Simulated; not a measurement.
# V_C (site 2) (0) in a 108-atom cell of SiC (P6_3mc), part 2 of 2

Aim: the structure, spin and electronic states of V_C (site 2) in SiC (P6_3mc) with charge 0. The model is a cell of 108 host atoms with 1 C taken out.

Plane-wave PAW DFT, r2SCAN; relaxation and single points of a defect supercell.

So far: The structure; Geometry, r2SCAN.

### 3. Single point on the relaxed structure

Level of this step: plane-wave PAW DFT, r2SCAN; single point of a neutral defect supercell on the structure relaxed with r2SCAN; PAW set soft_1.

Defect states can disperse in a cell of this size, so the energy is taken again at a 2×2×2 shifted mesh, on the relaxed structure. This run also reports how far each state near the gap is spread.

The sampling is now a 2×2×2 shifted mesh.

Input file q0.point/input.yaml:

```yaml
crystal:
  checkpoint: "../q0.relax.run"
  host: checkpoint
basis:
  ecutwfc: 500
  xc_grid: 2
hamiltonian:
  xc: r2scan
  pseudopotentials: { kind: paw, paw: { folder: soft_1 } }
kpoints:
  mp_grid: { grid: [2, 2, 2], shift: [0.5, 0.5, 0.5] }
scf:
  occupations: { method: fermi_dirac, width: 0.01 }
  max_iter: 80
output:
  forces: true
  eigenvalues: true
  charged_corrections:
    epsilon: [7.09, 7.09, 7.35]
    static_epsilon: [10.43, 10.43, 10.95]
    defect_position: [0.666667, 0.666667, 0.374367]
  eigenstates: { localisation: true }
  populations: true
  band_densities: [{ bands: [v1, v1] }, { bands: [c1, c1] }]
  write_density: true
  write_potential: true
  volumetric_format: npy
checkpoint:
  read: "../q0.relax.run"
  write: "../q0.point.run"
  compress: false
  write_wavefunctions: false
  write_every: 100000
```

The run is started by

```
> dft run input.yaml --threads 8 --pin off --max-ram 15073MiB --backend cpu --events-out ev --progress --plain --runs-dir out
```

Numbers of over 12 decimals in the logs are rounded to 6 here.

What it wrote:

```text
[...]
crystal.checkpoint: the structure is that of <dir>, a `relax` run, at its step 7: its result, under r2scan at a charge of 0 e; 107 atoms read, 0 with a starting moment; crystal.structure_sha256 for this input is
[...]
Crystal: 107 atoms, lattice volume = 1116.095 Å³
Basis set: ecut = 500 eV, 28399 PW (Γ), exchange–correlation on 144×144×240 points (8 copies of the dense FFT grid, shifted against one another)
Bands: 321, of which v1, the nominal top of the filled ones, is band 214 counted from 1 (213 counted from 0)
Symmetry: 1 space group operations
[...]
k-points: 4 of 8 (time reversal used)
[...]
SCF iter   7: F=-47875.174454 eV  HF=-47875.174454 eV  |F-HF|=1.19e-9  |Δ(HF+E_count)|=   1.10e-8  Δρ=8.41e-7  dr2=9.55e-9  dr2_τ=6.87e-10  ethr=2.34e-11  ⟨swp⟩=14.8  Hψ=9417  notcnv=0
SCF 1 converged in 7 iterations: F = -47875.174454 eV  dr2 = 9.55e-9
[...]
SCF converged after 7 iterations
Free energy (F): -47875.174454 eV
[...]
Internal energy: -47875.174454 eV  (E = F + TS)
E sigma→0 (E₀):  -47875.174454 eV
Fermi energy:    11.184118 eV
[...]
--- Forces (eV/Å), atoms counted from 1 ---
  atom   1  Si     0.05114885    -0.02604820     0.02963259
  atom   2  Si     0.18042603    -0.03966123    -0.12562397
  [... 29 atoms left out ...]
  atom  32  C      0.05310667    -0.01395805    -0.05202101
  [... 17 atoms left out ...]
  atom  50  Si     0.14313744     0.03544485    -0.09741564
  [... 7 atoms left out ...]
  atom  58  C      0.03665009    -0.07325116    -0.01720483
  [... 3 atoms left out ...]
  atom  62  Si    -0.14840877    -0.07137011    -0.21427679
  [... 5 atoms left out ...]
  atom  68  C      0.02258935    -0.04330807     0.00289739
  [... 2 atoms left out ...]
  atom  71  C     -0.06756637     0.03537120    -0.04585621
  [... 20 atoms left out ...]
  atom  92  C      0.04839571    -0.06174100    -0.00898904
  [... 5 atoms left out ...]
  atom  98  Si     0.07302703    -0.11556693    -0.09552883
  [... 2 atoms left out ...]
  atom 101  Si     0.21789451     0.04408436     0.16109524
  [... 4 atoms left out ...]
  atom 106  C      0.00449930     0.01650680     0.07042325
  [... 1 atom left out ...]
  max |Σ_I F_I| component: 2.76e-2 eV/Å
--- Band table (eV) ---
[...]
[... further k-points left out ...]
--- Löwdin populations: 107 sites ---
  site symbol       q [e]
     0     Si      2.9332
     1     Si      2.9228
  [... 29 atoms left out ...]
    31      C      4.9344
  [... 17 atoms left out ...]
    49     Si      3.2169
  [... 7 atoms left out ...]
    57      C      4.9292
  [... 3 atoms left out ...]
    61     Si      3.2497
  [... 5 atoms left out ...]
    67      C      4.9338
  [... 2 atoms left out ...]
    70      C      4.9378
  [... 20 atoms left out ...]
    91      C      4.9711
  [... 5 atoms left out ...]
    97     Si      3.2545
  [... 2 atoms left out ...]
   100     Si      3.2918
  [... 4 atoms left out ...]
   105      C      4.9345
  [... 1 atom left out ...]
  spilling = 0.010253 (of n_electrons = 428.000000)
--- Band densities, each state counted as filled ---
  window                                       electrons  max residual (eV)  cut levels
  bands: [v1, v1]                               2.000000             1.8e-9           0
  bands: [c1, c1]                               2.000000             4.8e-4           0
```

Wall time 3.1 min (8 threads of Arm Neoverse N1, shared host); peak memory 8.1 GiB.

Reading the cycles: dr2 is the Hartree energy of the density residual (eV), the measure of convergence; HF is the Harris–Foulkes estimate of the energy, which meets the free energy F at convergence.

Under r2SCAN at a 2×2×2 shifted mesh the largest force component on this structure is 0.22 eV/Å, so it isn't at rest in these settings.

From eigenstates.tsv, first k-point; energies on the run's zero. The participation number counts the atoms that a state is spread over, of 107; bands count from 0.

| spin | band | energy (eV) | occupation | participation | largest share on | share |
| --- | --- | --- | --- | --- | --- | --- |
| both | 208 | 8.605 | 2.00 | 67.6 | C95 | 0.03 |
| both | 209 | 8.767 | 2.00 | 72.4 | C55 | 0.03 |
| both | 210 | 8.833 | 2.00 | 72.1 | C21 | 0.03 |
| both | 211 | 8.915 | 2.00 | 76.8 | C79 | 0.02 |
| both | 212 | 9.027 | 2.00 | 78.6 | C33 | 0.02 |
| both | 213 | 10.301 | 2.00 | 12.9 | Si98 | 0.15 |
| both | 214 | 11.745 | 0.00 | 21.2 | Si50 | 0.13 |
| both | 215 | 11.839 | 0.00 | 16.8 | Si62 | 0.15 |
| both | 216 | 12.195 | 0.00 | 95.8 | Si98 | 0.02 |
| both | 217 | 12.407 | 0.00 | 71.2 | Si101 | 0.05 |
| both | 218 | 12.473 | 0.00 | 97.2 | Si3 | 0.02 |

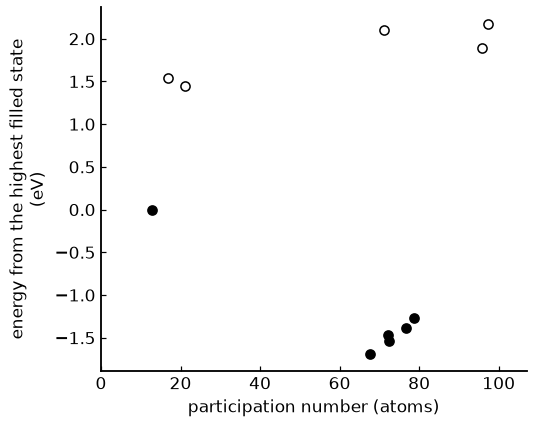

States next to the filling edge at the first k-point: energy against spread. Filled marks are occupied, open marks empty.

Under r2SCAN at the first k-point of a 2×2×2 shifted mesh, the highest filled state is spread over 13 of 107 atoms, and the lowest empty one, 1.44 eV above it, is spread over 21 of 107 atoms.

Löwdin populations of the atoms near the centre, and their excess over far atoms of the same element, which can also hold differences between inequivalent host sites (the log counts sites from 0):

| atom | distance from the centre (Å) | electrons | excess |
| --- | --- | --- | --- |
| Si50 | 1.79 | 3.217 | 0.274 |
| Si101 | 1.84 | 3.292 | 0.349 |
| Si62 | 1.85 | 3.250 | 0.306 |
| Si98 | 1.87 | 3.254 | 0.311 |
| C58 | 2.93 | 4.929 | -0.047 |
| C32 | 2.98 | 4.934 | -0.042 |
| C106 | 2.98 | 4.935 | -0.041 |
| C68 | 3.00 | 4.934 | -0.042 |

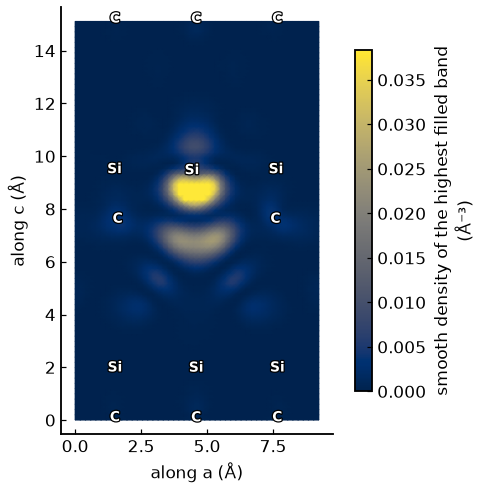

Smooth density of the highest filled band in the ac plane at fractional y = 0.667, through the centre, with atoms of Si and C within 0.45 Å of it.

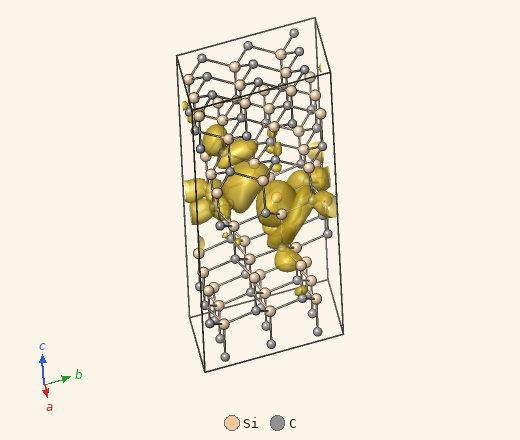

Surface of smooth density of the highest filled band = 0.0091 Å⁻³, which holds about 70 % of the integral of its size.

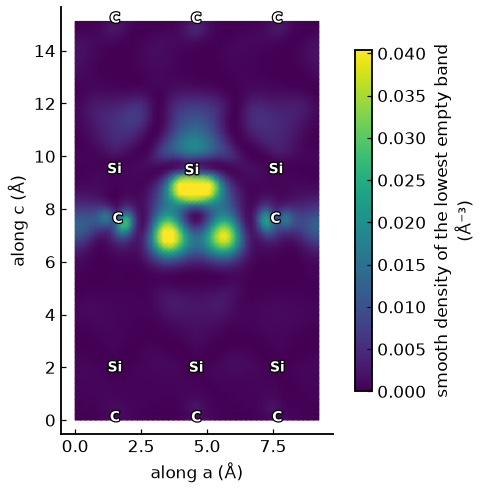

Smooth density of the lowest empty band in the ac plane at fractional y = 0.667, through the centre, with atoms of Si and C within 0.45 Å of it.

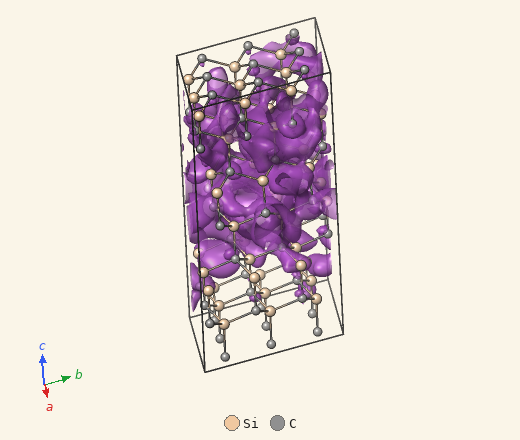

Surface of smooth density of the lowest empty band = 0.0021 Å⁻³, which holds about 70 % of the integral of its size.

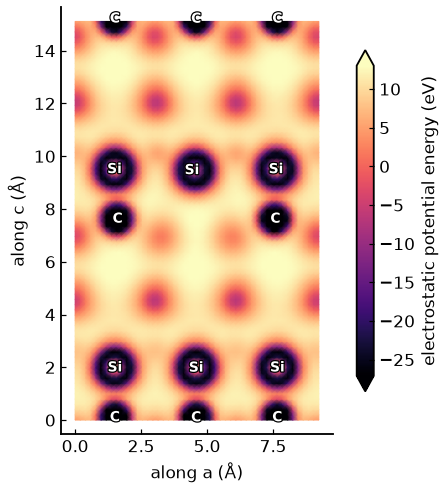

Electrostatic potential energy in the ac plane at fractional y = 0.667, through the centre, with atoms of Si and C within 0.45 Å of it. With pseudopotentials it is smooth inside the atoms' cores, unlike the true potential.

From the caveats of place-levels on the r2SCAN run of this state at a 2×2×2 shifted mesh, each cut to its opening words:

- charge 0: its sublattices stand up to 0.0605 Å off the host's, which by the two runs' forces adds about +0.01 eV to its energy against the host's, and moves the band [...]

### 4. Results

```
charge                                                                 : 0
total moment                                                           : none, the run has no spin polarisation
energy gained in the first finished relaxation of this state as set up : 4.01 eV, from the randomly displaced start
largest displacement from the ideal sites                              : 0.22 Å
atoms nearest to the centre                                            : Si 1.79, Si 1.84, Si 1.85, Si 1.87, C 2.93, C 2.98, C 2.98, C 3.00, C 3.01 Å
highest filled state at the first k-point                              : spread over 13 of 107 atoms
lowest empty state at the first k-point                                : 1.44 eV above it, spread over 21 of 107 atoms
```

In words: At charge 0 the cell relaxes by 4.01 eV from its start (a figure that depends in part on that start) in its first finished relaxation; after the last one (r2SCAN) atoms stand up to 0.22 Å from the ideal sites; at the first k-point the highest filled state is spread over 13 of 107 atoms and the lowest empty one lies 1.44 eV above it. place-levels (r2SCAN) holds charge 0 at 0 μB (lowest) and 2 μB (0.17 eV over the lowest), and puts (+1/0) at 1.51 eV and (0/−1) at 2.32 eV above the valence top, with a gap of 2.37 eV. The energy fell by 4.010 eV from the randomly displaced start; against the sites as typed, Si101 ends farthest off, by 0.22 Å, once the mean shift is taken out. Keep in mind: r2SCAN makes the gap too small and tends to spread out bound carriers; force components of up to 0.22 eV/Å remain in a run at the final settings.

[Logs are printed without paths, hosts, clocks, repeated set-up lines and the standing remarks that a program may print on its own settings, such as how far it seeks lower states.]

[Hosts, paths, dates, database ids (printed as entryN), source tags and the programs' standing remarks are cut or masked in the printed files.]

[A defect's name tells the site on which it was built; relaxed atoms can leave that site.]

[For some hosts the program warned that the k-mesh of the response run may be too coarse for force constants and the static dielectric constant; such warnings are not shown here.]
